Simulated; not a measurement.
# Magnetic order in a calculation of GdAl₃

GdAl₃, hexagonal, space group P6₃/mmc (No. 194). Collinear spins, PBEsol+U. Arrows show the moments; their direction in space is only a way to draw them. Other atoms are drawn small. Thin lines mark a cell that repeats in the calculation.

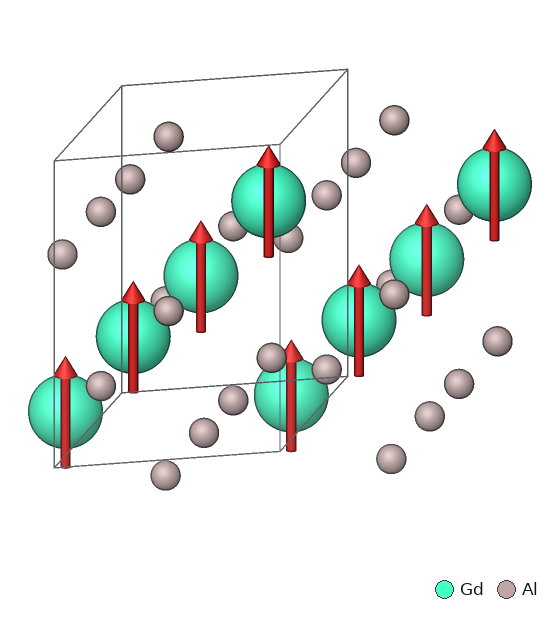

The Gd atoms carry 7.09 μB each, as the program attributes them to the atoms. All Gd moments point the same way: the order is ferromagnetic. One run doesn't tell whether another order has a lower energy.

Run time: 23 s on 4 threads of Arm Neoverse V2, shared host (SCF, PBEsol+U, spin-polarised, GdAl3, 8 atoms, k-mesh 8×8×8, cutoff 420 eV).
